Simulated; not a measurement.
# Bilayer T-MgI2: surface electronic structure, part 2 of 4

Aim: the bands that angle-resolved photoemission would see on bilayer T-MgI2, and the vacuum level. Spin–orbit coupling is left out of the bands unless a step names it.

DFT, PBEsol, plane-wave PAW, default files, scalar-relativistic.

So far, gap on the k-mesh (eV): step 2 (relaxation) 3.61.

**3. Layer-resolved bands, DOS and potential**

The main run: bands along the zone's path, each state's share in the top and middle regions, the DOS and the planar potential.

Input file input.yaml:

```yaml
crystal:
  lattice:
    - [4.1400000002, 0.0, 0.0]
    - [-2.0700000001, 3.5853451718, 0.0]
    - [0.0, 0.0, 25.32]
  atoms:
    - { symbol: I, position: [0.3333333333, 0.6666666667, 0.6928535987] }
    - { symbol: Mg, position: [0.0, 0.0, 0.6277440129] }
    - { symbol: I, position: [0.6666666667, 0.3333333333, 0.5628321556] }
    - { symbol: I, position: [0.3333333333, 0.6666666667, 0.4371678444] }
    - { symbol: Mg, position: [0.0, 0.0, 0.3722559871] }
    - { symbol: I, position: [0.6666666667, 0.3333333333, 0.3071464013] }
kpoints:
  mp_grid: { grid: [6, 6, 1] }
scf:
  occupations: { method: fermi_dirac, width: 0.02 }
  n_extra_bands: 12
hamiltonian:
  xc: pbesol
  pseudopotentials: { kind: paw }
output:
  forces: true
  write_potential: true
  volumetric_format: []
  dos:
    projected: true
    de: 0.05
    e_range: [-30, 12]
    method: { smearing: { sigma: 0.12, scheme: gaussian } }
  eigenstates:
    kpoints:
      - [0.33333333, 0.33333333, 0.0]
      - [0.31666667, 0.31666667, 0.0]
      - [0.3, 0.3, 0.0]
      - [0.28333333, 0.28333333, 0.0]
      - [0.26666667, 0.26666667, 0.0]
      - [0.25, 0.25, 0.0]
      # [... 40 more points ...]
      - [0.36666667, 0.26666667, 0.0]
      - [0.35, 0.3, 0.0]
    e_range: [-8.0, 6.0]
    unfold:
      supercell_matrix: [[1, 0, 0], [0, 1, 0], [0, 0, 1]]
      layers:
        axis: 3
        edges: [0.149169, 0.404712, 0.404812, 0.595188, 0.595288, 0.850831]
```

The run is started by

```sh
dft run input.yaml --threads 4 --pin off --max-ram 11264MiB --backend cpu --events-out ev --progress --plain --runs-dir out
```

Numbers of over 12 decimals in the logs are rounded to 6 here.

Log:

```text
[...]
Crystal: 6 atoms, lattice volume = 375.833 Å³
Basis set: ecut = 420 eV, 7225 PW (Γ), exchange–correlation on 60×60×360 points (8 copies of the dense FFT grid, shifted against one another)
Bands: 56, of which v1, the nominal top of the filled ones, is band 44 counted from 1 (43 counted from 0)
Symmetry: 12 space group operations
[...]
k-points: 7 of 36
[...]
SCF iter   1: F=—  HF=-33559.597224 eV  |F-HF|=—  |Δ(HF+E_count)|=         —  Δρ=1.61e-3  dr2=1.39e-2  ethr=1.77e-3  ⟨swp⟩=14.9  Hψ=2246  notcnv=0  defer=3
[...]
SCF iter   8: F=-33559.595013 eV  HF=-33559.595013 eV  |F-HF|=7.44e-9  |Δ(HF+E_count)|=   3.93e-8  Δρ=5.66e-7  dr2=2.12e-9  ethr=3.20e-11  ⟨swp⟩=11.1  Hψ=2445  notcnv=0
SCF 1 converged in 8 iterations: F = -33559.595013 eV  dr2 = 2.12e-9
[...]
NSCF: frozen V_eff on 48 k-points
SCF converged after 8 iterations
an eigenvalue changed by more than its tolerance at an iteration that met the thresholds in force, so the SCF went on 1 time: the last check found none over its tolerance
Free energy (F): -33559.595013 eV
[...]
Internal energy: -33559.595013 eV  (E = F + TS)
E sigma→0 (E₀):  -33559.595013 eV
Fermi energy:    1.480848 eV
[...]
--- Forces (eV/Å), atoms counted from 1 ---
  atom   1  I      0.00000000     0.00000000     0.08319953
  atom   2  Mg     0.00000000     0.00000000     0.03772940
  atom   3  I      0.00000000    -0.00000000     0.04227472
  atom   4  I      0.00000000     0.00000000    -0.04227472
  atom   5  Mg    -0.00000000    -0.00000000    -0.03772940
  atom   6  I     -0.00000000    -0.00000000    -0.08319953
  max |Σ_I F_I| component: 1.16e-18 eV/Å
--- Band table (eV; the first three rows and the last of 7) ---
  k-point 0: bands = [... 40 lower, -0.4055, -0.4055, -0.3240, -0.3240, 3.6076, 4.1518, 4.4160, 4.5016, ... 8 higher]
  k-point 1: bands = [... 40 lower, -0.9194, -0.5182, -0.3803, -0.3733, 4.3425, 4.5007, 5.0873, 5.2609, ... 8 higher]
  k-point 2: bands = [... 40 lower, -0.9697, -0.7926, -0.6955, -0.5984, 3.6079, 3.8477, 4.8785, 5.2485, ... 8 higher]
  k-point 6: bands = [... 40 lower, -1.3819, -1.3819, -0.8420, -0.8420, 3.8073, 4.4855, 5.8102, 5.8102, ... 8 higher]
```

Run time: 15 s. Hardware: 4 threads of Arm Neoverse V1, shared host; peak memory 1 GiB; 58 s of CPU time.

Numbers from this step:

- free energy: -33559.5950 eV
- zero of energy: valence-band maximum
- share of occupied states in no projected shell: 0.0146 of the occupied states in the window

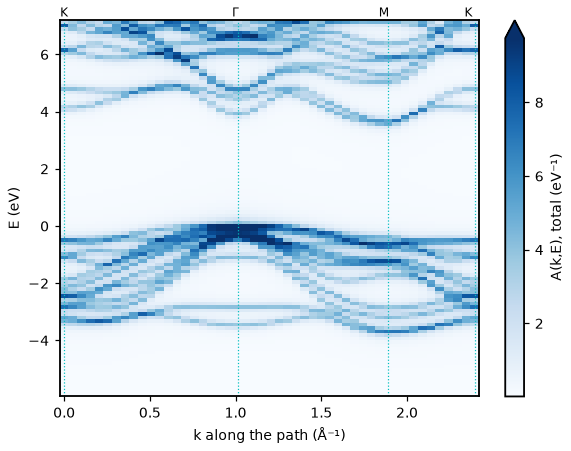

A(k,E), total over k along the path and E. Zero: valence-band maximum.

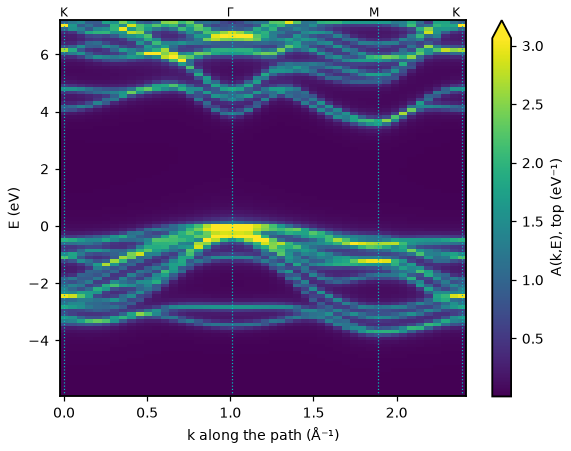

A(k,E), top over k along the path and E. Zero: valence-band maximum.

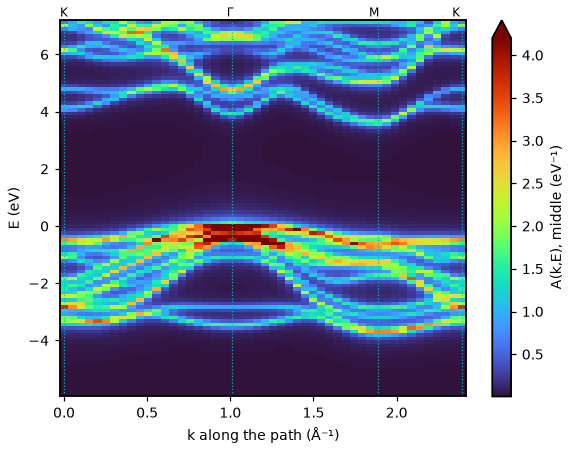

A(k,E), middle over k along the path and E. Zero: valence-band maximum.

Peaks of A(k,E) at the labelled points: for each region the eleven nearest the zero at most, each over 6 % of that point's highest, and the highest may be left out; weight and spread sum the levels within three half widths or 0.3 eV, so near peaks share levels. Peaks of the spectral function, the first 40 of 98 rows:

```csv
point,weight on,E (eV),A (1/eV),weight near the peak,rms spread of levels (eV)
K,total,-3.36,4.962,2,0.085
K,total,-3.2,5.153,2,0.085
K,total,-2.8,8.583,2,0
K,total,-2.44,8.835,3,0.131
K,total,-2.16,5.136,4,0.228
K,total,-1.88,4.613,2,0.136
K,total,-1.06,8.237,2,0
K,total,-0.52,8.175,2,0
K,total,4.12,4.037,1,0
K,total,4.8,4.07,1,0
K,total,6.12,7.952,2,0
K,top,-3.36,1.368,0.603,0.084
K,top,-3.2,1.661,0.603,0.084
K,top,-2.78,2.128,0.478,0
K,top,-2.44,3.184,1.052,0.127
K,top,-2.16,1.614,1.308,0.218
K,top,-1.88,1.222,0.568,0.136
K,top,-1.06,2.84,0.694,0
K,top,-0.52,2.284,0.556,0
K,top,4.12,1.339,0.331,0
K,top,4.8,1.557,0.384,0
K,top,6.12,2.758,0.694,0
K,middle,-3.36,2.222,0.792,0.083
K,middle,-3.2,1.829,0.792,0.083
K,middle,-2.8,4.325,1.042,0
K,middle,-2.44,2.463,0.894,0.137
K,middle,-2.16,1.907,1.383,0.235
K,middle,-1.88,2.166,0.863,0.135
K,middle,-1.06,2.553,0.611,0
K,middle,-0.52,3.601,0.887,0
K,middle,4.12,1.357,0.338,0
K,middle,4.8,0.954,0.232,0
K,middle,6.12,2.428,0.611,0
Γ,total,-3.46,4.059,1,0
Γ,total,-2.82,4.046,1,0
Γ,total,-1.08,4.298,1,0
Γ,total,-0.4,11.84,5,0.115
Γ,total,-0.32,12.59,7,0.143
Γ,total,-0.08,16.89,7,0.12
Γ,total,3.92,4.145,1,0
```

The DOS has structure finer than the step of the table below, so its rows give means over 1 eV, whole bins alone (the curve runs from -13.9 to 6.88 eV). Peaks (eV: height): total -11.2: 16.2, -3.0: 7.36, -0.5: 13.7, 6.1: 9.85; I 5p -2.9: 6.24, -1.9: 6.70, -0.5: 13.5; I 5s -11.2: 16.0; Mg 3s -11.6: 0.412, -3.4: 1.62, 4.3: 2.27, 4.8: 2.47; Mg 3p* 6.1: 9.52.

* holds the states left over by the projection beside any projected weight of its own. Table of DOS by E, zero at the valence-band maximum; means over each step; values in states/eV/cell:

```csv
E (eV),total,I 5p,I 5s,Mg 3s,Mg 3p*
-13,0,0,0,0,0
-12,2.08,0.0242,1.83,0.226,0.00166
-11,5.92,0.0374,5.79,0.0738,0.00985
-10,0,0,0,0,0
-9,0,0,0,0,0
-8,0,0,0,0,0
-7,0,0,0,0,0
-6,0,0,0,0,0
-5,0,0,0,0,0
-4,0.706,0.530,0.0109,0.160,0.00426
-3,5.70,4.75,0.154,0.709,0.0814
-2,4.70,4.48,0.0206,0.0613,0.135
-1,8.83,8.58,0.0202,0.0374,0.186
0,4.07,4.02,0.00387,0.00352,0.0487
1,0,0,0,0,0
2,0,0,0,0,0
3,0.0367,0.00756,4.6e-4,0.0212,0.00751
4,2.38,0.535,0.0412,1.21,0.591
5,2.78,0.399,0.0753,0.814,1.49
6,6.44,0.172,0.0176,0.197,6.05
```

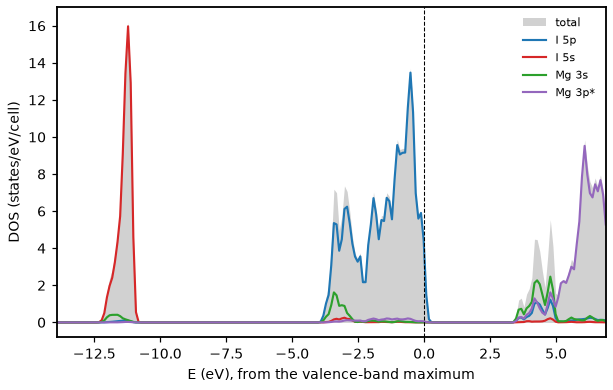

DOS, plotted against E.

This run's widths, added to any smearing of the DOS itself: Gaussian 0.6 eV, Lorentzian 0.1 eV plus 0.08 an eV of depth. The intensity by binding energy, zero at the valence-band maximum; values in % of the maximum within 13 eV:

```csv
binding energy (eV),21.2 eV,100 eV,1486.7 eV,5950 eV,8047.8 eV
-1,1.87,2.07,2.00,2.05,2.08
0,43.7,42.8,44.0,44.1,44.1
1,88.6,90.4,88.2,88.1,88.1
2,50.2,51.9,50.7,50.8,50.9
3,45.1,53.0,48.2,48.5,48.9
4,9.40,12.1,10.5,10.5,10.7
5,1.47,2.35,1.98,2.17,2.28
6,0.664,1.66,1.30,1.57,1.72
7,0.391,1.80,1.32,1.74,1.96
8,0.261,2.60,1.82,2.52,2.89
9,0.187,4.93,3.36,4.79,5.54
10,0.141,14.6,9.81,14.2,16.5
11,-,66.6,44.7,64.9,75.5
12,-,44.1,29.8,43.1,50.1
13,-,10.2,6.88,9.93,11.5
```

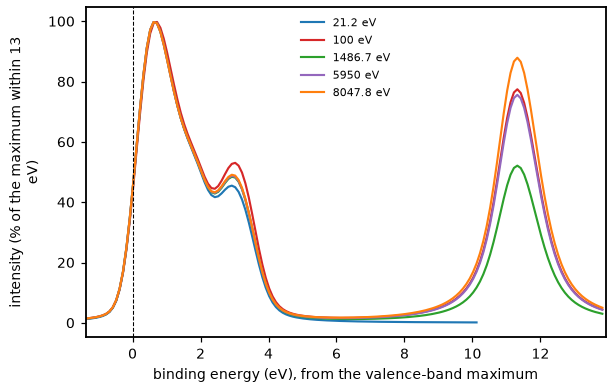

Intensity, plotted against binding energy.

Maxima picked by a test of local sharpness, so broad peaks and shoulders can be missing; peaks within 0.45 eV of a curve's cut are left out. Valence peaks, by row:

```csv
photon energy (eV),binding energy (eV),height (% of the maximum within 13 eV),main shell,its share (%)
21.2,2.895,45.51,I 5p,99.24
21.2,0.6452,100,I 5p,99.94
100,11.3,77.48,I 5s,97.68
100,2.995,53.12,I 5p,81.26
100,0.6952,100,I 5p,97.94
1487,11.3,52.13,I 5s,98.62
1487,2.945,48.5,I 5p,93.13
1487,0.6452,100,I 5p,99.5
5950,11.3,75.62,I 5s,99.24
5950,2.945,48.79,I 5p,92.61
5950,0.6452,100,I 5p,99.39
8048,11.3,87.93,I 5s,99.36
8048,2.945,49.17,I 5p,91.84
8048,0.6452,100,I 5p,99.31
```

The planar mean, electrostatic potential oscillates, so the rows of the table below give means over windows of 1 Å about each position, cut where the curve ends. Its maxima inside the range that stand out by 2 % of the span (Å: eV): 8.7: -0.851, 10.1: -0.918, 12.7: 5.49, 15.2: -0.918, 16.6: -0.851. Its minima: 8.3: -1.54, 9.4: -4.59, 10.6: -1.59, 14.8: -1.59, 15.9: -4.59, 17.0: -1.54.

From the valence-band maximum. Table of planar mean, electrostatic potential by z; means over each step:

```csv
z (Å),"planar mean, electrostatic potential (eV)"
0,6.41
1,6.41
2,6.41
3,6.41
4,6.40
5,6.39
6,6.01
7,1.95
8,-0.731
9,-2.43
10,-2.04
11,-0.579
12,2.70
13,4.33
14,-0.0594
15,-1.34
16,-3.20
17,-1.05
18,0.550
19,5.36
20,6.35
21,6.40
22,6.41
23,6.41
24,6.41
25,6.41
```

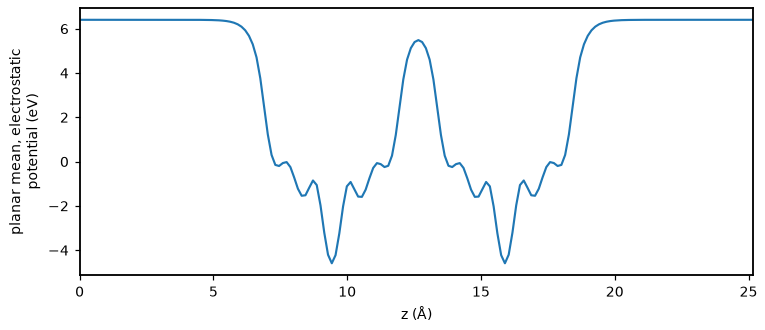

Planar mean, electrostatic potential, plotted against z.

The intensity, Mg L2,3 has structure finer than the step of the table below, so its rows give means over 1 eV, whole bins alone (the curve runs from -13.9 to 1.38 eV). Peaks (eV: height): -11.7: 19.5, -3.3: 99.6.

Shapes are the site's partial DOS without matrix elements, which overweights lines from ligand s bands. Table of intensity, Mg L2,3 by emission energy less the core level's binding energy, zero at the valence-band maximum; means over each step:

```csv
emission energy less the core level's binding energy (eV),"intensity, Mg L2,3 (% of the unpolarised maximum)"
-13,3.98
-12,15.6
-11,10.8
-10,2.43
-9,0.986
-8,0.654
-7,0.627
-6,0.883
-5,2.20
-4,30.4
-3,69.3
-2,12.0
-1,5.86
0,1.30
```

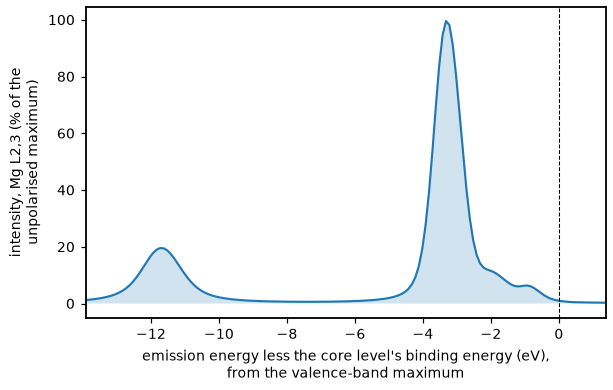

Intensity, Mg L2,3 against emission energy less the core level's binding energy.

The spectra weight each projected shell by its atomic cross section (Dirac–Hartree–Slater) and angular factor, for linear light with the analyser at 54.7° from the polarisation. Broadening, on top of any smearing of the DOS itself: a Gaussian of 0.6 eV and a Lorentzian of 0.1 eV plus 0.08 times the binding energy (full widths), Fermi edge at 77 K. Each atom is damped by exp[−depth/(λ cos θ)], θ = 45° from the normal, λ from the universal curve. Curves are cut 10 eV under the photon energy, above any shell that the free atom's threshold puts out of reach, or at the lower edge of the window: 10.2 eV at 21.2 eV, 13.9 eV at 100 eV, 13.9 eV at 1486.7 eV, 13.9 eV at 5950 eV and 13.9 eV at 8047.8 eV. A star in tables and legends marks shells that hold the states left over by the projection (1.5 % of the filled ones), a stand-in for orbitals that the files don't project on. Dipole terms alone, which is rough above 3 keV; no background, satellites or final-state effects.

Share of each shell in the spectrum's area (%), by photon energy:

```csv
shell,21.2 eV,100 eV,1486.7 eV,5950 eV,8047.8 eV
I 5s,0.0,38.0,30.2,38.9,42.6
I 5p,99.7,57.7,68.8,60.6,57.0
Mg 3s,0.3,3.6,0.9,0.4,0.4
```

Regions along c: top from 15.1 to 21.5 Å, middle from 10.2 to 15.1 Å.

States with weight above 0.08 nearest the zero at K of the zone, within the window kept, -3.7 to 7.2 eV (levels that the program groups as degenerate share a row):

```csv
E (eV),"weight, total","weight, top","weight, middle"
-3.35,1.00,0.26,0.47
-3.19,1.00,0.34,0.32
-2.79,2.00,0.48,1.04
-2.43,2.00,0.74,0.52
-2.15,1.00,0.31,0.38
-1.88,1.00,0.26,0.49
-1.06,2.00,0.69,0.61
-0.52,2.00,0.56,0.89
4.13,1.00,0.33,0.34
4.81,1.00,0.38,0.23
```

States with weight above 0.08 nearest the zero at Γ of the zone, within the window kept, -3.7 to 7.2 eV (levels that the program groups as degenerate share a row):

```csv
E (eV),"weight, total","weight, top","weight, middle"
-3.46,1.00,0.29,0.41
-2.82,1.00,0.40,0.21
-1.08,1.00,0.35,0.31
-0.42,2.00,0.36,1.27
-0.30,2.00,0.63,0.74
-0.11,1.00,0.29,0.42
-0.08,2.00,0.76,0.48
0.00,2.00,0.50,0.99
3.93,1.00,0.31,0.37
4.48,1.00,0.41,0.17
```

States with weight above 0.08 nearest the zero at M of the zone, within the window kept, -3.7 to 7.2 eV (levels that the program groups as degenerate share a row):

```csv
E (eV),"weight, total","weight, top","weight, middle"
-3.17,1.00,0.36,0.29
-2.86,1.00,0.31,0.38
-1.75,1.00,0.29,0.41
-1.38,1.00,0.22,0.55
-1.21,1.00,0.39,0.23
-1.20,1.00,0.33,0.33
-0.76,1.00,0.26,0.48
-0.66,1.00,0.34,0.33
-0.60,1.00,0.34,0.32
-0.39,1.00,0.24,0.52
```

The largest force component on a free atom is 0.083 eV/Å. The relaxation held a dispersion term that this run leaves out, so the two needn't agree; the term doesn't enter the levels.

[end of part 2 of 4]

[Logs are printed without paths, hosts, clocks, repeated set-up lines and the standing remarks that a program may print on its own settings, such as how far it seeks lower states.]

[Hosts, paths, dates, database ids (printed as entryN), source tags and the programs' standing remarks are cut or masked in the printed files.]

[Maps of the electrostatic potential energy from the program leave out the sawtooth potential of an applied field or a dipole correction, so their vacuum need not be flat; work functions include it.]
